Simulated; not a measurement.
**HoClO: density, localisation and related maps**

```cif
data_structure
_symmetry_space_group_name_H-M 'P 1'
_symmetry_Int_Tables_number 1
_cell_length_a 3.7741
_cell_length_b 3.7741
_cell_length_c 28.8612
_cell_angle_alpha 90.000
_cell_angle_beta 90.000
_cell_angle_gamma 120.000
_cell_volume 356.02
loop_
_atom_site_label
_atom_site_type_symbol
_atom_site_fract_x
_atom_site_fract_y
_atom_site_fract_z
_atom_site_occupancy
Ho1 Ho 0.66667 0.33333 0.11765 1
Ho2 Ho 0.33333 0.66667 0.45098 1
Ho3 Ho 0.00000 0.00000 0.78432 1
Ho4 Ho 0.00000 0.00000 0.21568 1
Ho5 Ho 0.66667 0.33333 0.54902 1
Ho6 Ho 0.33333 0.66667 0.88235 1
Cl1 Cl 0.33333 0.66667 0.27577 1
Cl2 Cl 0.00000 0.00000 0.60910 1
Cl3 Cl 0.66667 0.33333 0.94244 1
Cl4 Cl 0.33333 0.66667 0.05756 1
Cl5 Cl 0.00000 0.00000 0.39090 1
Cl6 Cl 0.66667 0.33333 0.72423 1
O1 O 0.66667 0.33333 0.19584 1
O2 O 0.33333 0.66667 0.52917 1
O3 O 0.00000 0.00000 0.86251 1
O4 O 0.00000 0.00000 0.13749 1
O5 O 0.66667 0.33333 0.47083 1
O6 O 0.33333 0.66667 0.80416 1
```

Space group R-3m; a generated structure, not necessarily the stable one; changed on purpose from its base cell (volume × 0.94, shape and atoms relaxed); computed without spin polarisation; no Hubbard U on the f states and no spin–orbit coupling.

The calculation used an electronic-structure code, DFT PBE, scalar-relativistic, plane waves, PAW; 4f electrons in the core of a trivalent norm-conserving potential.

Core electrons are replaced by pseudopotentials, and the valence fields are smoothed inside the atomic spheres.

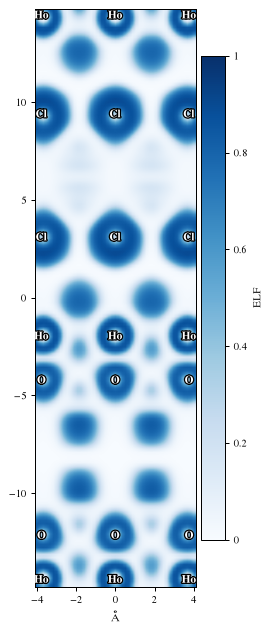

Figure 1. ELF on the (100) plane of the conventional cell.

Q: Describe what can be read from this map.

A:
- The section cuts through Ho, Cl and O sites.
- Ho–O (2.26 Å): the ELF peaks at about 0.85 in the valence shell of O, 0.6 Å from its nucleus, and drops to about 0.15 between the two atoms (no localised pair shows between them).
- The features right at Ho lie inside the core regions, where the map follows smoothed inner orbitals and isn't to be read closely.

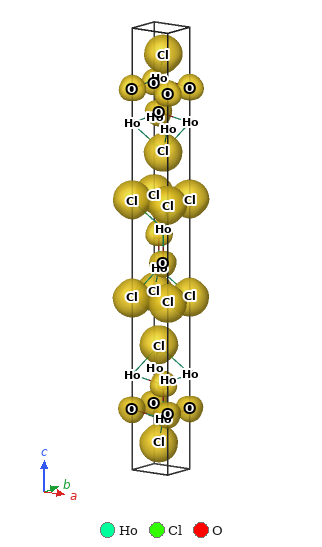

Figure 2. Isosurface of the ELF at 0.7 (yellow), seen slightly off an axis. Only the valence region is drawn (cores and ρ < 0.01 e/Å³ removed). Sticks mark near contacts.

Q: Describe the localisation domains.

A: The ELF exceeds this value in six regions wrapped around Cl (the valence shell of each) and six regions wrapped around O (the valence shell of each), counted in one cell of 18 atoms. Regions shared between cells count once. Profiles from the grid: Ho–O (2.25 Å): the ELF peaks at about 0.85 in the valence shell of O, 0.6 Å from its nucleus, and drops to about 0.15 between the two atoms (no localised pair shows between them). Ho–Cl (2.78 Å): the ELF peaks at about 0.85 in the valence shell of Cl, 0.8 Å from its nucleus, and is about 0.20 at the midpoint: no localised pair shows between them.

Q: Metal or insulator at this level of theory?

A: It is gapped, with a Kohn–Sham gap of 4.5 eV on the k-point mesh, an upper bound to the gap of this method.

A run of the PBE fixed-volume relaxation behind this (6 atoms in its input) took 48 s of wall time on one thread of Intel Xeon Gold 6455B (Sapphire Rapids), with a peak memory of 0.57 GiB. Command: `dft run input.yaml --threads 1 --pin off --max-ram 2816MiB --backend cpu --events-out ev --progress --plain --runs-dir out`. The host was shared, so the time is rough. The program was a development build.
